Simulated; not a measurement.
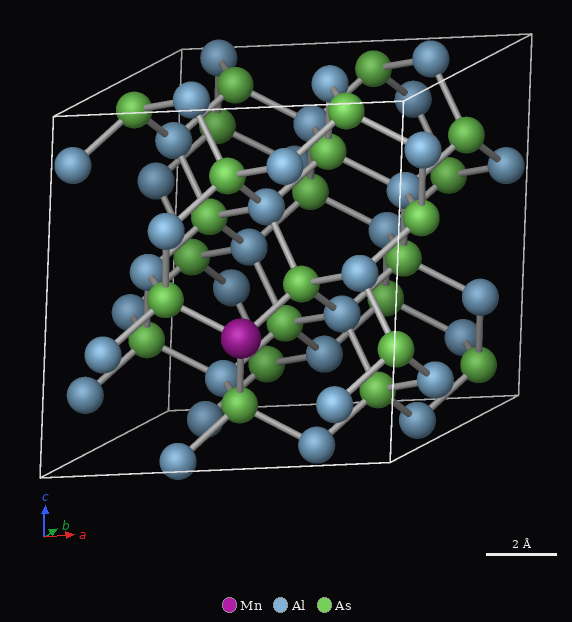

The structure as given in the input (ball-and-stick view of the cell of the calculation, seen slightly off an axis). An atom can appear more than once, as a periodic image.

## Geometry relaxation, with input and output: MnAl23As24 (charge +1) (part 1 of 4)

System: MnAl23As24 (defect cell, 48 atoms in the cell, total charge +1).
Method: DFT PBE, scalar-relativistic, plane waves, PAW, spin-polarised.

The structure derives from a Materials Project entry. It belongs to a series of runs on one base structure; here: Mn on a Al site (b), charge +1, atoms relaxed at the host's cell, started again with a moment of 1 μB.

### Input file
```yaml
crystal:
  lattice:
    - [-4.0416538556, -7.0003498244, 6.6411715278]
    - [8.0833077111, 0.0, 6.6411715278]
    - [-4.0416538556, 7.0003498244, 6.6411715278]
  atoms:
    - { symbol: Mn, position: [0.5000065149, 0.1666731816, 0.3333398482], spin: 1.0 }
    - { symbol: Al, position: [0.3346108367, 0.0001181311, 0.668099911] }
    - { symbol: Al, position: [0.6681067159, 0.332890892, 0.0004796307] }
    - { symbol: Al, position: [0.3334514644, 0.5014332443, 0.16794417] }
    - { symbol: Al, position: [0.6662242253, 0.833812964, 0.5014400492] }
    - { symbol: Al, position: [0.8347665777, 0.0012775033, 0.1667847978] }
    - { symbol: Al, position: [0.1671462973, 0.3347733825, 0.4995575586] }
    - { symbol: Al, position: [0.5000543265, 0.666835388, 0.8341133093] }
    - { symbol: Al, position: [0.000779976, 0.1667209932, 0.8335020546] }
    - { symbol: Al, position: [0.0001687213, 0.6674466426, 0.3333876598] }
    - { symbol: Al, position: [0.8337772947, 0.5004439613, 0.667110628] }
    - { symbol: Al, position: [0.1666853488, 0.8333520154, 1.86821e-05] }
    - { symbol: Al, position: [0.666544345, 0.5003723386, 0.3322505226] }
    - { symbol: Al, position: [0.4989171893, 0.3332110116, 0.6670390053] }
    - { symbol: Al, position: [0.8333839121, 0.6669766217, -8.12977e-05] }
    - { symbol: Al, position: [0.4998839308, 0.8340695801, 0.1662162482] }
    - { symbol: Al, position: [0.8337056719, 0.1655838559, 0.4998776783] }
    - { symbol: Al, position: [0.0002535663, 0.3339892323, 0.1666899895] }
    - { symbol: Al, position: [0.3333566561, 0.6669202329, 0.500655899] }
    - { symbol: Al, position: [0.6673225656, 2.33228e-05, 0.8335868996] }
    - { symbol: Al, position: [0.166585369, 0.5000505788, 0.8336432884] }
    - { symbol: Al, position: [0.1674029135, -0.0004504185, 0.3332172642] }
    - { symbol: Al, position: [0.0003099551, 0.8332520357, 0.6667172454] }
    - { symbol: Al, position: [0.3328829148, 0.1665505975, 0.0007362468] }
    - { symbol: As, position: [0.6229098881, 0.2895765548, 0.4562432215] }
    - { symbol: As, position: [0.4589869034, 0.1252950504, 0.7927875621] }
    - { symbol: As, position: [0.7919094349, 0.458482324, 0.1246235606] }
    - { symbol: As, position: [0.4586283837, 0.6261208954, 0.2923202367] }
    - { symbol: As, position: [0.7918156574, 0.9579568939, 0.6252427682] }
    - { symbol: As, position: [0.9594542288, 0.1256535701, 0.2919617171] }
    - { symbol: As, position: [0.2912902272, 0.4585761015, 0.6251489907] }
    - { symbol: As, position: [0.6253898981, 0.7919093761, 0.9585345863] }
    - { symbol: As, position: [0.125201253, 0.2920565648, 0.9585760428] }
    - { symbol: As, position: [0.1252427095, 0.7918679196, 0.4587232315] }
    - { symbol: As, position: [0.958310707, 0.6249773737, 0.7916440403] }
    - { symbol: As, position: [0.2913223656, 0.9579890322, 0.1246556989] }
    - { symbol: As, position: [0.791221705, 0.6248982108, 0.457917282] }
    - { symbol: As, position: [0.6245839486, 0.4578883717, 0.7915648775] }
    - { symbol: As, position: [0.9576106366, 0.7916855628, 0.1250978769] }
    - { symbol: As, position: [0.6236544421, 0.9615345646, 0.2921753768] }
    - { symbol: As, position: [0.9582315441, 0.2912506153, 0.6245550384] }
    - { symbol: As, position: [0.1250859032, 0.4588707946, 0.2914586992] }
    - { symbol: As, position: [0.4581253658, 0.7917525699, 0.6255374613] }
    - { symbol: As, position: [0.7922041279, 0.1247920325, 0.9584192366] }
    - { symbol: As, position: [0.2917645435, 0.6242773033, 0.9583522295] }
    - { symbol: As, position: [0.294867898, 0.1255087101, 0.4569877755] }
    - { symbol: As, position: [0.1250188961, 0.9584312102, 0.7909439699] }
    - { symbol: As, position: [0.4588420434, 0.2903211088, 0.1282012313] }
  host:
    lattice:
      - [4.0416538556, 0.0, 0.0]
      - [-2.0208269278, 3.5001749122, 0.0]
      - [0.0, 0.0, 6.6411715278]
    atoms:
      - { symbol: Al, position: [0.3333333333, 0.6666666667, 0.0006951207] }
      - { symbol: Al, position: [0.6666666667, 0.3333333333, 0.5006951207] }
      - { symbol: As, position: [0.3333333333, 0.6666666667, 0.3753048793] }
      - { symbol: As, position: [0.6666666667, 0.3333333333, 0.8753048793] }
total_charge: 1
basis:
  ecutwfc: 420
  xc_grid: 2
kpoints:
  mp_grid: { grid: [2, 2, 2], shift: [0.5, 0.5, 0.5] }
hamiltonian:
  xc: pbe
scf:
  occupations: { method: gaussian, width: 0.01 }
output:
  forces: true
  stress: false
  eigenvalues: true
  populations: true
  charged_corrections:
    defect_position: [0.50023171, 0.16689837, 0.33356504]
    epsilon: [[11.2462, 0.0, 0.0], [0.0, 11.2462, 0.0], [0.0, 0.0, 12.0316]]
  write_density: true
  write_potential: true
  elf: true
  volumetric_format: npy
magnetization:
  spin_polarized: true
relax:
  adjacent_minimum: "off"
  f_tol: 0.025
  max_steps: 45
```

Run on 4 threads of Arm Neoverse V2, 24 GiB of memory available, shared host.

Launched with:
```bash
dft run input.yaml --threads 4 --pin off --max-ram 10240MiB --backend cpu --events-out ev --progress --plain --runs-dir out
```

### Output
```
Engine: dft, aarch64-unknown-linux-gnu
Pseudopotentials: kind: paw
Pseudopotential: Mn, paw, valence charge 15, recommended cutoff 420 eV (normal), Mn.paw
Pseudopotential: Al, paw, valence charge 3, recommended cutoff 420 eV (normal), Al.paw
Pseudopotential: As, paw, valence charge 15, recommended cutoff 420 eV (normal), As.paw
Functional definition: PBE
  parameter kappa = 0.804
  parameter beta = 0.06672455060314922
  exchange = pbe_x(kappa = kappa, mu = beta*pi^2/3)
  correlation = pbe_c(beta = beta)
Crystal: 48 atoms, lattice volume = 1127.392 Å³
Basis set: ecut = 420 eV, 22043 PW (Γ), exchange–correlation on 144×144×144 points (8 copies of the dense FFT grid, shifted against one another)
Bands: 270, of which v1, the nominal top of the filled ones, is band 222 counted from 1 (221 counted from 0)
Symmetry: 3 space group operations
Space group: R3 (ITA 146), of the structure as read, at distance tolerance 1.0e-4 Å
Magnetic group: BNS 146.10 (UNI 1240), of the structure as read, at distance tolerance 1.0e-4 Å
k-points: 2 of 8 (time reversal used)
Non-local potential: Mn, projectors of the file, l = 0: 3, l = 1: 2, l = 2: 3, l = 3: 1
Non-local potential: Al, projectors of the file, l = 0: 2, l = 1: 2, l = 2: 1
Non-local potential: As, projectors of the file, l = 0: 2, l = 1: 2, l = 2: 3, l = 3: 1
PAW form: soft (Blöchl's): semilocal exchange-correlation on the pseudo side does not see the compensation charge
PAW one-centre angular grid: Mn, 590 points (default); XC on 64 Gauss nodes
PAW one-centre angular grid: Al, 110 points (default); XC on 64 Gauss nodes
PAW one-centre angular grid: As, 590 points (default); XC on 64 Gauss nodes
Initial density: superposition of atomic densities (chi_scale 0.1, normalization cell)
Starting moments: Σ|m| = 1 μB on 1 of 48 sites
Initial wavefunctions: pseudopotential atomic-orbital guess
Functional: x = pbe(κ = 0.804, μ = 0.2195149727645171), c = pbe(β = 0.06672455060314922)
SCF iter   1: F=—  HF=-132840.657533 eV  |F-HF|=—  |Δ(HF+E_count)|=         —  Δρ=1.99e-2 (↑1.99e-2 ↓1.93e-2)  dr2=2.41e1  dr2_m=1.16e-1  M=1.118 μB ∫|m|=1.355 μB  β_m=0.30  ethr=3.10e-3  ⟨swp⟩=6.0  Hψ=3922  notcnv=0  defer=26
Mixer restart at iter 1: flushing history
preconditioner: auto → Resta (q_TF=auto, 2.335 Å⁻¹)  ε∞=4.5  [insulator: Δε(μ)=0.011 eV  Ē_g=8.232 eV  σ=0.010 eV  W_gap=0.55  n_scr=232 (ndim 8)  ℏωp=15.4 eV  f_vac=0.000  D(μ)=66.28/eV (n_scr^D=672)  ε∞_Penn≈4.5]
spin=Collinear: Resta preconditioning applied to the charge; magnetization (m = ρ↑ − ρ↓) channel mixes plain (no charge-response kernel on spin).
SCF iter   2: F=—  HF=-132837.605160 eV  |F-HF|=—  |Δ(HF+E_count)|=    3.05e0  Δρ=1.50e-2 (↑1.50e-2 ↓1.41e-2)  dr2=1.26e1  dr2_m=8.10e-2  M=1.117 μB ∫|m|=1.438 μB  β_m=0.65  ethr=3.10e-3  ⟨swp⟩=2.0  Hψ=1278  notcnv=0  defer=154
preconditioner: auto → Kerker (q_TF=auto, 2.335 Å⁻¹)  [metal: Δε(μ)=0.009 eV  Ē_g=8.131 eV  σ=0.010 eV  W_gap=0.47  n_scr=232 (ndim 8)  ℏωp=15.4 eV  f_vac=0.000  D(μ)=56.92/eV (n_scr^D=516)]
spin=Collinear: Kerker preconditioning applied to the charge; magnetization (m = ρ↑ − ρ↓) channel mixes plain (no charge-response kernel on spin).
SCF iter   3: F=—  HF=-132835.612459 eV  |F-HF|=—  |Δ(HF+E_count)|=    1.99e0  Δρ=6.54e-3 (↑5.47e-3 ↓6.54e-3)  dr2=1.24e0  dr2_m=9.18e-3  M=1.295 μB ∫|m|=1.734 μB  β_m=0.58  ethr=2.84e-3  ⟨swp⟩=3.2  Hψ=2038  notcnv=0  defer=156
SCF iter   4: F=—  HF=-132835.367575 eV  |F-HF|=—  |Δ(HF+E_count)|=   2.45e-1  Δρ=4.34e-3 (↑4.34e-3 ↓1.92e-3)  dr2=5.23e-1  dr2_m=5.43e-2  M=1.411 μB ∫|m|=1.913 μB  β_m=0.69  ethr=2.80e-4  ⟨swp⟩=3.0  Hψ=2190  notcnv=0  defer=156
SCF iter   5: F=—  HF=-132835.408560 eV  |F-HF|=—  |Δ(HF+E_count)|=   4.10e-2  Δρ=4.32e-3 (↑2.48e-3 ↓4.32e-3)  dr2=1.13e-1  dr2_m=1.03e-1  M=1.866 μB ∫|m|=2.233 μB  β_m=0.84  ethr=1.18e-4  ⟨swp⟩=3.0  Hψ=2101  notcnv=0  defer=156
SCF iter   6: F=—  HF=-132836.627339 eV  |F-HF|=—  |Δ(HF+E_count)|=         —  Δρ=1.69e-2 (↑1.69e-2 ↓1.60e-2)  dr2=1.29e-1  dr2_m=2.73e0  M=3.000 μB ∫|m|=4.242 μB  β_m=1.00  ethr=2.54e-5  ⟨swp⟩=3.0  Hψ=2108  notcnv=0  defer=156  κ⁻¹=3.7e-4(r=4)
SCF iter   7: F=—  HF=-132837.034943 eV  |F-HF|=—  |Δ(HF+E_count)|=         —  Δρ=1.12e-2 (↑1.12e-2 ↓8.02e-3)  dr2=4.26e-1  dr2_m=8.71e-1  M=3.000 μB ∫|m|=4.527 μB  β_m=0.84  ethr=1.13e-5  ⟨swp⟩=4.2  Hψ=2495  notcnv=0  defer=156
SCF iter   8: F=—  HF=-132836.263785 eV  |F-HF|=—  |Δ(HF+E_count)|=   7.71e-1  Δρ=3.10e-3 (↑1.43e-3 ↓3.10e-3)  dr2=1.47e-1  dr2_m=4.65e-2  M=3.000 μB ∫|m|=4.639 μB  β_m=0.92  ethr=1.13e-5  ⟨swp⟩=4.8  Hψ=2880  notcnv=0  defer=156
SCF iter   9: F=—  HF=-132836.277148 eV  |F-HF|=—  |Δ(HF+E_count)|=   1.34e-2  Δρ=1.47e-3 (↑3.65e-4 ↓1.47e-3)  dr2=3.71e-2  dr2_m=7.16e-3  M=3.000 μB ∫|m|=4.685 μB  β_m=0.96  ethr=1.13e-5  ⟨swp⟩=3.5  Hψ=2075  notcnv=0  defer=160
SCF iter  10: F=—  HF=-132836.276740 eV  |F-HF|=—  |Δ(HF+E_count)|=   4.08e-4  Δρ=8.43e-4 (↑8.43e-4 ↓1.52e-4)  dr2=1.41e-2  dr2_m=1.44e-3  M=3.000 μB ∫|m|=4.747 μB  β_m=0.98  ethr=8.38e-6  ⟨swp⟩=3.0  Hψ=2032  notcnv=0  defer=160
SCF iter  11: F=—  HF=-132836.277421 eV  |F-HF|=—  |Δ(HF+E_count)|=   6.81e-4  Δρ=5.01e-4 (↑2.82e-4 ↓5.01e-4)  dr2=9.98e-3  dr2_m=1.61e-4  M=3.000 μB ∫|m|=4.755 μB  β_m=0.86  ethr=3.17e-6  ⟨swp⟩=2.2  Hψ=2026  notcnv=0  defer=160
SCF iter  12: F=—  HF=-132836.276729 eV  |F-HF|=—  |Δ(HF+E_count)|=   6.92e-4  Δρ=3.82e-4 (↑1.44e-4 ↓3.82e-4)  dr2=1.43e-3  dr2_m=6.68e-4  M=3.000 μB ∫|m|=4.747 μB  β_m=0.93  ethr=2.25e-6  ⟨swp⟩=2.5  Hψ=2007  notcnv=0  defer=160
SCF iter  13: F=—  HF=-132836.276671 eV  |F-HF|=—  |Δ(HF+E_count)|=   5.77e-5  Δρ=5.33e-5 (↑5.33e-5 ↓3.68e-5)  dr2=4.06e-4  dr2_m=3.11e-6  M=3.000 μB ∫|m|=4.736 μB  β_m=0.97  ethr=3.23e-7  ⟨swp⟩=2.0  Hψ=1540  notcnv=0  defer=160
SCF iter  14: F=—  HF=-132836.276745 eV  |F-HF|=—  |Δ(HF+E_count)|=   7.44e-5  Δρ=5.13e-5 (↑2.10e-5 ↓5.13e-5)  dr2=6.80e-5  dr2_m=1.04e-5  M=3.000 μB ∫|m|=4.735 μB  β_m=0.92  ethr=9.16e-8  ⟨swp⟩=2.0  Hψ=1470  notcnv=0  defer=160
SCF iter  15: F=—  HF=-132836.276745 eV  |F-HF|=—  |Δ(HF+E_count)|=   2.59e-7  Δρ=1.30e-5 (↑1.30e-5 ↓1.29e-5)  dr2=1.65e-5  dr2_m=3.56e-8  M=3.000 μB ∫|m|=4.733 μB  β_m=0.96  ethr=1.54e-8  ⟨swp⟩=2.0  Hψ=1667  notcnv=0  defer=160
SCF iter  16: F=-132836.276745 eV  HF=-132836.276745 eV  |F-HF|=3.09e-7  |Δ(HF+E_count)|=   2.79e-9  Δρ=2.35e-6 (↑2.35e-6 ↓2.13e-6)  dr2=9.63e-7  dr2_m=7.89e-9  M=3.000 μB ∫|m|=4.732 μB  ethr=3.53e-9  ⟨swp⟩=17.5  Hψ=10009  notcnv=0
SCF 1 converged in 16 iterations: F = -132836.276745 eV  dr2 = 9.63e-7
  greatest PAW one-centre occupation: 1.001 electrons in one spin orbital (limit 2), on the Mn atom at site 0 (counted from 0), in its partial waves of l = 1
relax step   1: F+E_penalty+E_count = -132836.27674493 eV  Δ(F+E_penalty+E_count) = +0.000e0 eV  max|allowed force component| = 2.126e-2 eV/Å  Δτ_max = 0.0000 Å  (16 SCF iters, dr2 threshold 1.56e-5 eV, accepted)
Initial density: handed on by an earlier stage of this run
Starting moments: Σ|m| = 1 μB on 1 of 48 sites; this step starts from the density that it was given
Initial wavefunctions: those handed on with the density
iter 1 solved again at ethr=2.13e-10 eV; its pass at ethr=3.10e-3 eV (dr2=9.45e-7 eV) is discarded
SCF iter   1: F=—  HF=-132836.276745 eV  |F-HF|=—  |Δ(HF+E_count)|=         —  Δρ=2.42e-6 (↑2.42e-6 ↓2.13e-6)  dr2=9.43e-7  dr2_m=9.78e-9  M=3.000 μB ∫|m|=4.732 μB  β_m=0.65  ethr=2.13e-10  ⟨swp⟩=1.0  Hψ=2520  notcnv=0
preconditioner: auto → Resta (q_TF=auto, 2.335 Å⁻¹)  ε∞=4.7  [insulator: Δε(μ)=0.176 eV  Ē_g=8.014 eV  σ=0.010 eV  W_gap=1.00  n_scr=232 (ndim 8)  ℏωp=15.4 eV  f_vac=0.023  D(μ)=0.00/eV (n_scr^D=0)  ε∞_Penn≈4.7]
spin=Collinear: Resta preconditioning applied to the charge; magnetization (m = ρ↑ − ρ↓) channel mixes plain (no charge-response kernel on spin).
SCF iter   2: F=—  HF=-132836.276745 eV  |F-HF|=—  |Δ(HF+E_count)|=   8.84e-8  Δρ=1.44e-6 (↑1.44e-6 ↓1.38e-6)  dr2=2.08e-7  dr2_m=9.42e-10  M=3.000 μB ∫|m|=4.732 μB  β_m=0.58  ethr=2.13e-10  ⟨swp⟩=2.0  Hψ=1870  notcnv=0
SCF iter   3: F=-132836.276745 eV  HF=-132836.276745 eV  |F-HF|=6.43e-8  |Δ(HF+E_count)|=   1.03e-7  Δρ=9.96e-7 (↑9.96e-7 ↓8.56e-7)  dr2=7.52e-8  dr2_m=1.16e-9  M=3.000 μB ∫|m|=4.732 μB  ethr=2.26e-11  ⟨swp⟩=5.2  Hψ=6167  notcnv=0
SCF 2 converged in 3 iterations: F = -132836.276745 eV  dr2 = 7.52e-8
relax step   2: F+E_penalty+E_count = -132836.27674548 eV  Δ(F+E_penalty+E_count) = -5.475e-7 eV  max|allowed force component| = 2.129e-2 eV/Å  Δτ_max = 0.0000 Å  (3 SCF iters, accepted)
```

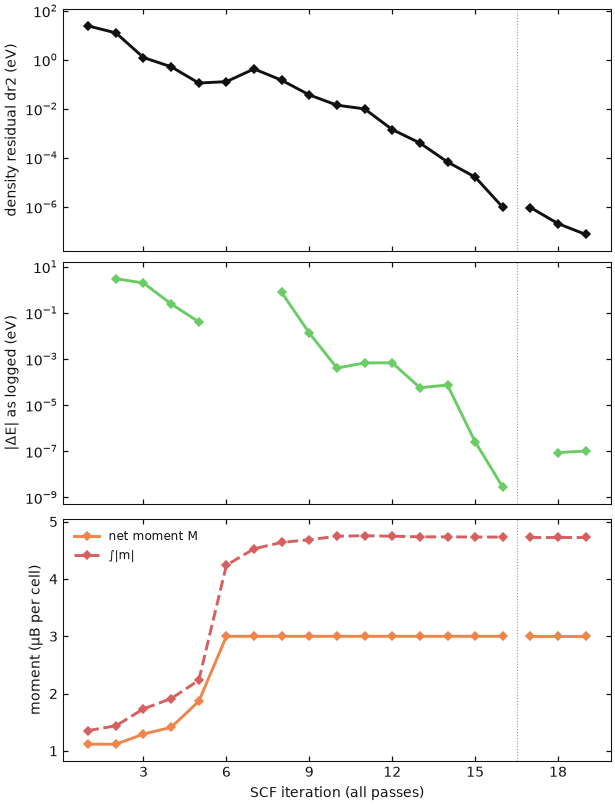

Convergence of the self-consistent field: density residual dr2, size of the energy change and magnetic moment against the SCF iteration. The dotted lines part the SCF passes of the relaxation: geometry steps, rejected trials and re-solves on a re-selected basis. The passes take 16 and 3 iterations. The net moment goes from 1.1 to 3.0 μB per cell.

```
SCF converged after 3 iterations
Magnetization: 3.0000 μB (223.0000 up, 220.0000 down)
Absolute magnetization: 4.7275 μB (∫|ρ↑−ρ↓|, with the PAW one-centre terms)
Spin contamination: 0.7647 ħ² per cell (⟨S²⟩ above its minimum at these occupations)
Per-site moments (μB) at R_I (Å): [(3.3220374804833046, 1.0071253730451855), (0.0037310777951845664, 1.0199372409110647), (0.003941613318782744, 1.0195349118752182), (0.003731077795184773, 1.0199372409110639), (0.003941613318782562, 1.0195349118752177), (0.0037310777951842402, 1.019937240911065), (0.0039416133187826705, 1.019534911875218), (-0.0009975566398258758, 1.0209478909061165), (-0.0009975566398258405, 1.0209478909061174), (-0.0009975566398255605, 1.0209478909061165), (-0.0011972134235393173, 1.0234715934067906), (-0.0011482025556509795, 1.0243230615115864), (0.003950506655405208, 1.0199193784986387), (0.003950506655405275, 1.019919378498638), (-0.0005635400797949172, 1.0200314240745636), (0.0033147132307258533, 1.0204423571310126), (0.003950506655405825, 1.0199193784986385), (-0.0003303672625132569, 1.020998594721595), (-0.0003303672625136417, 1.0209985947215943), (-0.00033036726251323086, 1.0209985947215947), (-0.0005635400797949823, 1.0200314240745636), (0.0033147132307258303, 1.0204423571310137), (-0.000563540079795246, 1.020031424074564), (0.003314713230725393, 1.0204423571310142), (-0.05689466370923662, 1.0100751989473908), (-0.011185100852397477, 1.019919378498638), (-0.008809115184818729, 1.0199437364264343), (-0.011185100852398, 1.0199193784986387), (-0.008809115184818896, 1.0199437364264345), (-0.011185100852397383, 1.0199193784986385), (-0.008809115184818984, 1.0199437364264348), (-0.010258802883038565, 1.0200314240745636), (-0.010258802883037951, 1.0200314240745636), (-0.01025880288303807, 1.020031424074564), (-0.0074493284368485286, 1.021607182237651), (-0.01113840151489323, 1.0204423571310126), (-0.020139011351648563, 1.0238536076427494), (-0.020139011351648743, 1.0238536076427487), (-0.012810712558111082, 1.0209478909061165), (-0.060295396211056645, 1.007125373045187), (-0.020139011351648917, 1.0238536076427482), (-0.012170659093263078, 1.019534911875218), (-0.01217065909326302, 1.0195349118752177), (-0.012170659093262967, 1.0195349118752182), (-0.012810712558110879, 1.0209478909061165), (-0.06029539621105675, 1.0071253730451863), (-0.01281071255811121, 1.0209478909061174), (-0.06029539621105708, 1.0071253730451855)]
Free energy (F): -132836.276745 eV
Harris-Foulkes:  -132836.276745 eV  (|F-HF|=6.43e-8)
Internal energy: -132836.276745 eV  (E = F + TS)
E sigma→0 (E₀):  -132836.276745 eV
Fermi energy:    6.160473 eV
--- Per-component energies (eV) ---
  E_band       = -6903.744125
  E_kinetic    = 3283.147203
  E_local      = -54894.056052  (includes V_loc(G=0)·N_el)
  E_nonlocal   = -15605.443023
  E_hartree    = 28919.475952
  E_xc         = -2909.232467
  E_vxc        = -2688.711659  (∫ρ·V_xc dr)
  E_paw        = -56107.900867  (= ΣΔE_a)
  E_vpaw       = 5162.351923  (= ΣTr[D̂ρ^β])
  E_aug_tail   = 0.000144  (compensation charges beyond the density's cutoff)
  E_ewald      = -35522.267634
  E_smearing   = -0.000000  (= −TS)
  E_closure    = 0.000000  (closes the sum)
  E_deformation_potential = 12.571570  (in the stress; not in F)
  Σ components = -132836.276745   (vs F -132836.276745, Δ=0.00e0)
```
